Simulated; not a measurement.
# Single-point calculation, with input and output: TiAl2

TiAl2 (slab, 12 atoms in the cell), computed with DFT, PBE, plane waves, PAW, no spin polarisation.

The structure derives from an entry of the Crystallography Open Database. Figures and captions count atoms from 1; the log counts them from 0 in places.

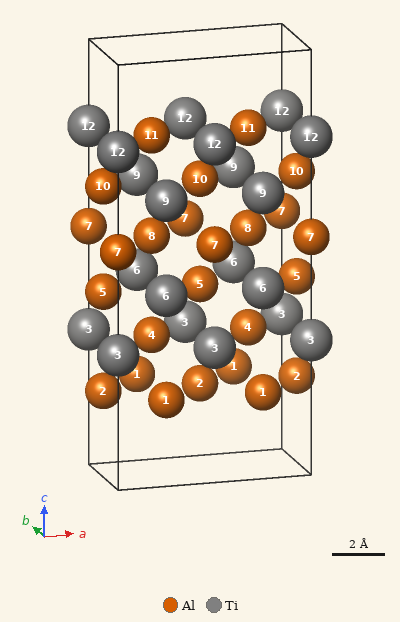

Figure 1. The input geometry (spheres-only view of the 2 × 1 repeat of the cell, with the vacuum cut short, seen slightly off an axis; atoms are numbered from 1 in the order of the input).

## Summary

| quantity | value |
| --- | --- |
| outcome | converged |
| electrons treated | 72 |
| free energy | −14300.5019 eV |
| Fermi energy | 2.794 eV |
| gap on the k-point mesh | none (metallic) |
| largest force (length of the vector) | 0.009 eV/Å |
| hardware | 1 thread of Intel Xeon @ 2.50GHz (Skylake/Cascade Lake), 189 GiB of memory available, shared host |
| wall time | 1.7 min |
| peak memory | 0.68 GiB |

## Notes

Settings chosen away from the usual ones: basis.xc_grid set to 1.

## Input file
```yaml
crystal:
  lattice:
    - [3.9332707236, 0.0, 0.0]
    - [0.0, 4.0077470563, 0.0]
    - [0.0, 0.0, 25.2539179932]
  atoms:
    - { symbol: Al, position: [0.5, 0.0, 0.295462835] }
    - { symbol: Al, position: [0.0, 0.5, 0.2952895321] }
    - { symbol: Ti, position: [0.0, 0.0, 0.3730175235] }
    - { symbol: Al, position: [0.5, 0.5, 0.3788470291] }
    - { symbol: Al, position: [0.0, 0.5, 0.4541978061] }
    - { symbol: Ti, position: [0.5, 0.0, 0.4623782507] }
    - { symbol: Al, position: [0.0, 0.0, 0.5382006092] }
    - { symbol: Al, position: [0.5, 0.5, 0.537823218] }
    - { symbol: Ti, position: [0.5, 0.0, 0.6145406638] }
    - { symbol: Al, position: [0.0, 0.5, 0.6226884663] }
    - { symbol: Al, position: [0.5, 0.5, 0.6981807978] }
    - { symbol: Ti, position: [0.0, 0.0, 0.6986395067] }
basis:
  ecutwfc: 420
  xc_grid: 1
kpoints:
  mp_grid: { grid: [9, 9, 1] }
hamiltonian:
  xc: pbe
scf:
  occupations: { method: gaussian, width: 0.1 }
output:
  forces: true
  eigenvalues: true
efield:
  axis: 3
  dipole_correction: true
  ramp_width: 0.04
```

Launch command:
```bash
dft run input.yaml --threads 1 --pin off --max-ram 2560MiB --backend cpu --events-out ev --progress --plain --runs-dir out
```

## What the program printed
```
Engine: dft, x86_64-unknown-linux-gnu
Pseudopotentials: kind: paw
Pseudopotential: Al, paw, valence charge 3, recommended cutoff 420 eV (normal), Al.paw
Pseudopotential: Ti, paw, valence charge 12, recommended cutoff 420 eV (normal), Ti.paw
Functional definition: PBE
  parameter kappa = 0.804
  parameter beta = 0.06672455060314922
  exchange = pbe_x(kappa = kappa, mu = beta*pi^2/3)
  correlation = pbe_c(beta = beta)
Crystal: 12 atoms, lattice volume = 398.092 Å³
Basis set: ecut = 420 eV, 7821 PW (Γ)
Bands: 48, of which v1, the nominal top of the filled ones, is band 36 counted from 1 (35 counted from 0)
Symmetry: 4 space group operations
Space group: Pmm2 (ITA 25), of the structure as read, at distance tolerance 7.4e-5 Å
k-points: 25 of 81
Non-local potential: Al, projectors of the file, l = 0: 2, l = 1: 2, l = 2: 1
Non-local potential: Ti, projectors of the file, l = 0: 3, l = 1: 2, l = 2: 3, l = 3: 1
PAW form: soft (Blöchl's): semilocal exchange-correlation on the pseudo side does not see the compensation charge
PAW one-centre angular grid: Al, 110 points (default); XC on 64 Gauss nodes
PAW one-centre angular grid: Ti, 590 points (default); XC on 64 Gauss nodes
Initial density: superposition of atomic densities (neutral atoms: chi_scale 0, normalization atom), corrected by the library's trained network
Initial wavefunctions: pseudopotential atomic-orbital guess
Functional: x = pbe(κ = 0.804, μ = 0.2195149727645171), c = pbe(β = 0.06672455060314922)
SCF iter   1: F=—  HF=-14300.527432 eV  |F-HF|=—  |Δ(HF+E_count)|=         —  Δρ=4.10e-3  dr2=7.86e-1  ethr=1.77e-3  p=0.018 e·Å  D=8.12e-3 V/Å  ΔV_dip=-0.21 eV  dr2_dipole=2.06e-2  V_vac-E_F(+/−)=3.98/4.19 eV  ⟨swp⟩=9.3  Hψ=6028  notcnv=0
efield: sawtooth ramp at fractional position 0.9770 (placed from the atoms, in the widest stretch of the axis that holds none; the zero of the levels goes with the place), width 0.0400; the density the first Hamiltonian is built on has a dipole p = 0.018 e·Å; the dipole correction subtracts the counter field D = 8.12e-3 V/Å, which shifts the + side's vacuum level by -0.21 eV against the − side's; the planar-averaged density in the ramp window peaks in size at 1.2e-5 e/Å³
preconditioner: auto → LDOS  [metal: Δε(μ)=0.007 eV  Ē_g=4.340 eV  σ=0.100 eV  W_gap=0.04  n_scr=60 (ndim 8)  ℏωp=11.8 eV  f_vac=0.429  D(μ)=6.47/eV (n_scr^D=32)  β→1.0]
SCF iter   2: F=—  HF=-14300.503247 eV  |F-HF|=—  |Δ(HF+E_count)|=   2.42e-2  Δρ=1.71e-3  dr2=6.57e-2  ethr=1.09e-3  p=0.026 e·Å  D=1.17e-2 V/Å  ΔV_dip=-0.30 eV  dr2_dipole=2.05e-3  V_vac-E_F(+/−)=4.14/4.43 eV  ⟨swp⟩=2.0  Hψ=1517  notcnv=0  defer=75
SCF iter   3: F=—  HF=-14300.501680 eV  |F-HF|=—  |Δ(HF+E_count)|=   1.57e-3  Δρ=3.60e-4  dr2=1.08e-3  ethr=9.12e-5  p=0.029 e·Å  D=1.30e-2 V/Å  ΔV_dip=-0.33 eV  dr2_dipole=2.28e-4  V_vac-E_F(+/−)=4.07/4.39 eV  ⟨swp⟩=1.8  Hψ=1187  notcnv=0  defer=87
SCF iter   4: F=—  HF=-14300.501808 eV  |F-HF|=—  |Δ(HF+E_count)|=   1.28e-4  Δρ=8.78e-5  dr2=5.93e-5  ethr=1.51e-6  p=0.028 e·Å  D=1.27e-2 V/Å  ΔV_dip=-0.32 eV  dr2_dipole=1.28e-6  V_vac-E_F(+/−)=4.07/4.39 eV  ⟨swp⟩=3.0  Hψ=1739  notcnv=0  defer=87
SCF iter   5: F=—  HF=-14300.501932 eV  |F-HF|=—  |Δ(HF+E_count)|=   1.24e-4  Δρ=3.82e-5  dr2=1.18e-5  ethr=8.23e-8  p=0.028 e·Å  D=1.26e-2 V/Å  ΔV_dip=-0.32 eV  dr2_dipole=1.15e-6  V_vac-E_F(+/−)=4.07/4.39 eV  ⟨swp⟩=2.5  Hψ=1775  notcnv=0  defer=28
SCF iter   6: F=—  HF=-14300.501933 eV  |F-HF|=—  |Δ(HF+E_count)|=   7.92e-7  Δρ=1.39e-5  dr2=1.30e-6  ethr=1.63e-8  p=0.028 e·Å  D=1.26e-2 V/Å  ΔV_dip=-0.32 eV  dr2_dipole=9.96e-9  V_vac-E_F(+/−)=4.07/4.39 eV  ⟨swp⟩=2.3  Hψ=1666  notcnv=0  defer=26
SCF iter   7: F=—  HF=-14300.501933 eV  |F-HF|=—  |Δ(HF+E_count)|=   6.95e-8  Δρ=3.28e-6  dr2=1.37e-7  ethr=1.81e-9  p=0.028 e·Å  D=1.26e-2 V/Å  ΔV_dip=-0.32 eV  dr2_dipole=1.61e-9  V_vac-E_F(+/−)=4.07/4.39 eV  ⟨swp⟩=2.0  Hψ=1611  notcnv=0  defer=26
SCF iter   8: F=-14300.501933 eV  HF=-14300.501933 eV  |F-HF|=1.28e-8  |Δ(HF+E_count)|=   1.76e-8  Δρ=9.10e-7  dr2=1.56e-8  ethr=1.39e-10  p=0.028 e·Å  D=1.26e-2 V/Å  ΔV_dip=-0.32 eV  dr2_dipole=6.48e-10  V_vac-E_F(+/−)=4.07/4.39 eV  ⟨swp⟩=15.0  Hψ=5683  notcnv=0
SCF 1 converged in 8 iterations: F = -14300.501933 eV  dr2 = 1.56e-8
  greatest PAW one-centre occupation: 0.999 electrons in one spin orbital (limit 2), on the Ti atom at site 2 (counted from 0), in its partial waves of l = 0
```

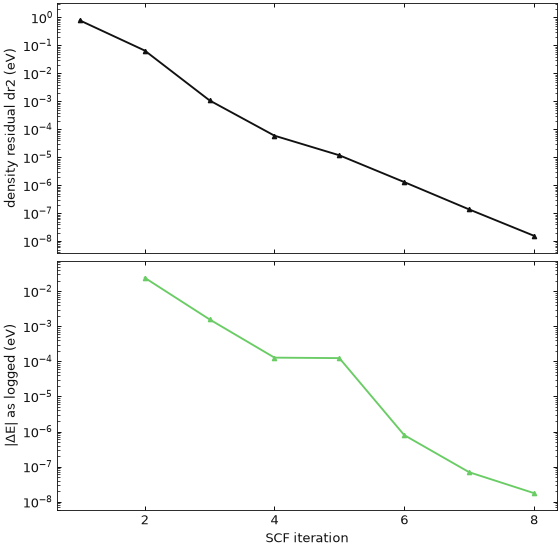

Figure 2. Convergence of the self-consistent field: density residual dr2 and size of the energy change against the SCF iteration. The residual falls at every step.

```
SCF converged after 8 iterations
Free energy (F): -14300.501933 eV
Harris-Foulkes:  -14300.501933 eV  (|F-HF|=1.28e-8)
Internal energy: -14300.468903 eV  (E = F + TS)
E sigma→0 (E₀):  -14300.485418 eV
Entropy (-TS):   -0.033030 eV (-2.752 meV/atom)
Fermi energy:    2.794463 eV
Dipole field:    D = 0.012593 V/Å  (p = 0.027704 e·Å, saw-weighted, corrected)
Work function:   Φ+ = 4.0724 eV   Φ− = 4.3904 eV
Levels:          The Fermi level and band energies are counted from a zero that moves with the ramp; work functions are not
--- Per-component energies (eV) ---
  E_band       = -1170.841819
  E_kinetic    = 1268.513510
  E_local      = -40083.814596  (includes V_loc(G=0)·N_el)
  E_nonlocal   = 119.568688
  E_hartree    = 19478.524482
  E_xc         = -705.147859
  E_vxc        = -715.837651  (∫ρ·V_xc dr)
  E_paw        = -7931.729787  (= ΣΔE_a)
  E_vpaw       = -715.874182  (= ΣTr[D̂ρ^β])
  E_aug_tail   = 0.000471  (compensation charges beyond the density's cutoff)
  E_efield     = 0.000174  (sawtooth field / dipole correction)
  E_vefield    = -0.465076  (∫n·V_field dr)
  E_ewald      = 13553.616013
  E_smearing   = -0.033030  (= −TS)
  E_closure    = -0.000000  (closes the sum)
  Σ components = -14300.501933   (vs F -14300.501933, Δ=0.00e0)
--- Forces (eV/Å), atoms counted from 1 ---
  atom   1  Al     0.00000000     0.00000000    -0.00380309
  atom   2  Al     0.00000000     0.00000000    -0.00520092
  atom   3  Ti     0.00000000     0.00000000    -0.00408301
  atom   4  Al     0.00000000     0.00000000    -0.00566745
  atom   5  Al     0.00000000     0.00000000    -0.00067976
  atom   6  Ti     0.00000000     0.00000000     0.00792648
  atom   7  Al     0.00000000     0.00000000     0.00021814
  atom   8  Al     0.00000000     0.00000000     0.00077278
  atom   9  Ti     0.00000000     0.00000000     0.00866697
  atom  10  Al     0.00000000     0.00000000     0.00337084
  atom  11  Al     0.00000000     0.00000000     0.00336872
  atom  12  Ti     0.00000000     0.00000000    -0.00600669
  max |Σ_I F_I| component: 1.12e-3 eV/Å
--- Band table (eV; the first three rows and the last of 25) ---
  k-point 0: bands = ["-54.1645", "-53.9178", "-53.8857", "-53.8455", "-30.5701", "-30.3855", "-30.3728", "-30.2741", "-30.2436", "-30.2422", "-30.2171", "-30.2121", "-30.1125", "-30.0756", "-30.0719", "-30.0526", "-6.9294", "-6.1134", "-4.9957", "-3.7399", "-2.1551", "-0.6788", "0.5869", "0.9351", "0.9597", "1.1172", "1.1722", "1.4609", "1.7695", "1.9855", "2.1101", "2.1280", "2.1733", "2.2397", "2.2830", "2.3702", "3.0713", "3.1277", "3.1426", "3.4165", "3.5484", "3.8339", "3.8981", "4.0733", "4.4121", "4.4712", "4.5364", "5.1058"]
  k-point 1: bands = ["-54.1645", "-53.9178", "-53.8856", "-53.8454", "-30.5699", "-30.3853", "-30.3746", "-30.2762", "-30.2454", "-30.2440", "-30.2169", "-30.2120", "-30.1124", "-30.0755", "-30.0717", "-30.0524", "-6.8144", "-6.0004", "-4.8892", "-3.6547", "-2.0602", "-0.6569", "-0.2309", "0.4027", "0.8385", "1.0940", "1.2110", "1.3080", "1.7740", "2.0191", "2.0479", "2.1138", "2.1652", "2.2962", "2.3259", "2.6199", "2.9642", "3.2394", "3.3497", "3.4755", "3.5309", "3.7829", "3.8820", "4.2689", "4.3619", "4.4460", "4.7577", "4.8471"]
  k-point 2: bands = ["-54.1643", "-53.9176", "-53.8854", "-53.8452", "-30.5695", "-30.3850", "-30.3791", "-30.2814", "-30.2500", "-30.2483", "-30.2163", "-30.2116", "-30.1121", "-30.0752", "-30.0713", "-30.0520", "-6.4744", "-5.6670", "-4.5815", "-3.4196", "-1.8133", "-1.5909", "-0.7469", "-0.3053", "0.1303", "0.8351", "1.1282", "1.2638", "1.7350", "1.7653", "1.8816", "2.0151", "2.1884", "2.5552", "2.7399", "2.8574", "3.1058", "3.3155", "3.4392", "3.5870", "3.6079", "3.6697", "3.9326", "4.2765", "4.3828", "4.5691", "4.7070", "4.9045"]
  k-point 24: bands = ["-54.1620", "-53.9083", "-53.8926", "-53.8455", "-30.5741", "-30.4101", "-30.3813", "-30.2760", "-30.2673", "-30.2604", "-30.2474", "-30.2245", "-30.0991", "-30.0881", "-30.0678", "-30.0371", "-3.7252", "-3.0681", "-2.5826", "-2.4193", "-2.3330", "-1.9243", "-1.7053", "-1.5273", "-1.0425", "-0.5257", "-0.2611", "0.0838", "0.2064", "0.8713", "1.1713", "1.1985", "1.6104", "1.6548", "2.2501", "2.4295", "2.8417", "2.9480", "3.0536", "3.3278", "3.6005", "4.0424", "4.1123", "4.1515", "4.2010", "4.3317", "4.4012", "4.4458"]
```

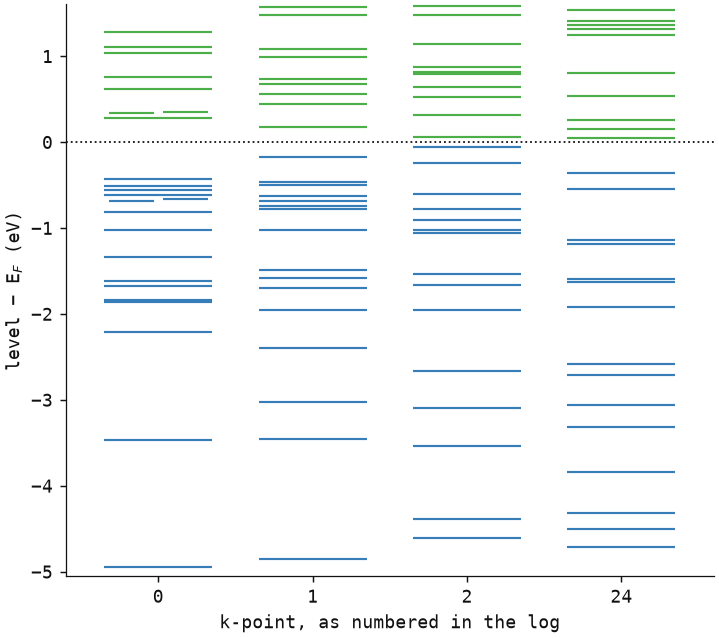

Figure 3. Kohn–Sham levels near the Fermi level (dotted) at the few k-points that the log prints; levels within 0.02 eV of each other stand side by side. The system is metallic on the full mesh.
